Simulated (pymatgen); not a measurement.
# Lu₂CdS₄ with part of its S replaced by Se

Lu₂CdS₄ in the cubic space group Fd3̄m; a = 10.945 Å. Kinematic patterns for neutrons of 2.52 Å, with 40 % of the S atoms replaced at random by Se. Each pattern is scaled to its strongest line.

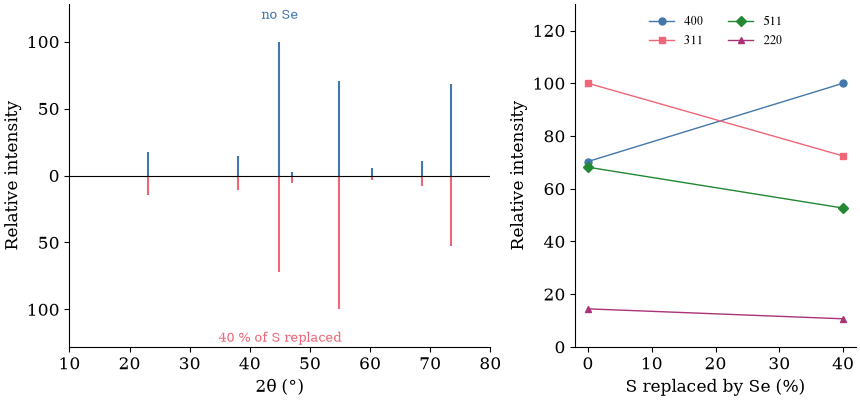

(400) at 54.84° changes most, from 70 % of the strongest line to 100 %. For neutrons S has a scattering length of 2.8 fm and Se one of 8.0 fm, so the site's average goes to 4.9 fm. The cell was kept fixed, so the lines stay where they are; in a real solid solution the lattice constants would change too and shift them.

Unless a measurement is named, the values are calculated.

What the underlying runs cost (pymatgen, neutron powder pattern, Lu2CdS4): 2 runs, 1.5 to 1.6 s each, on 1 thread of Arm Neoverse V2, shared host.
